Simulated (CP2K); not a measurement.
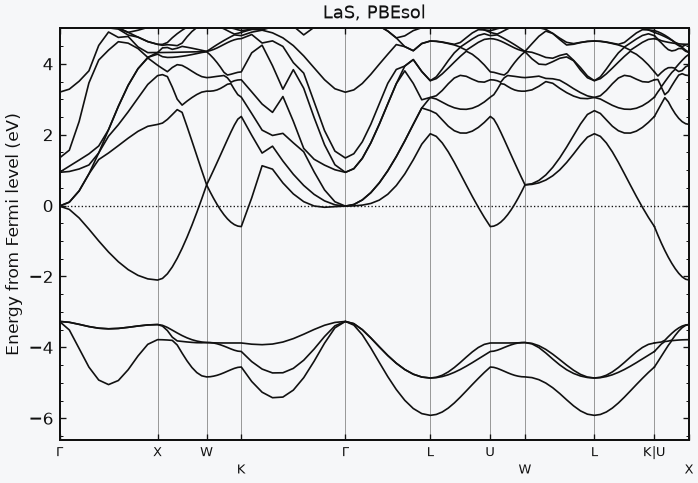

Band structure. Energies are counted from the Fermi level.

### What lattice type does the k path imply?

A face-centred cubic lattice: the path Γ–X–W–K–Γ–L–U–W–L–K|U–X runs through the special points of its Brillouin zone.

The material is rocksalt LaS, space group Fm-3m (No. 225), 2 atoms in the primitive cell; cubic a = 5.854 Å.

Level of theory: PBEsol, GTH_POTENTIALS La GTH-PBE-q11; POTENTIAL_UZH S GTH-PBE-q6; TZVP-MOLOPT-SR-GTH, TZVP-MOLOPT-PBE-GTH basis, no spin polarisation, no spin-orbit coupling, 8×8×8 k mesh, Fermi-Dirac smearing of 0.01 eV; code CP2K 2026.2.

### Metal, semiconductor or insulator?

A metal: bands cross the Fermi level along this path.

### Which levels at U lie nearest to the Fermi level?

At U the nearest levels lie 0.59 eV below and 2.52 eV above the Fermi level.

The potentials were made for another functional. The basis of atomic orbitals isn't converged, which shifts gaps and empty levels. Spin-orbit coupling is left out, which matters for La. Bands are joined in order of energy, so crossings between the computed points show as kinks or gaps.

The PBEsol band structure behind this (2 atoms in its input) took 65 s (wall time) on one thread of Arm Neoverse V2. Command: `OMP_NUM_THREADS=1 cp2k.psmp -i las_bands.inp -o las_bands.out`. The host was shared with other jobs, which can slow a run.
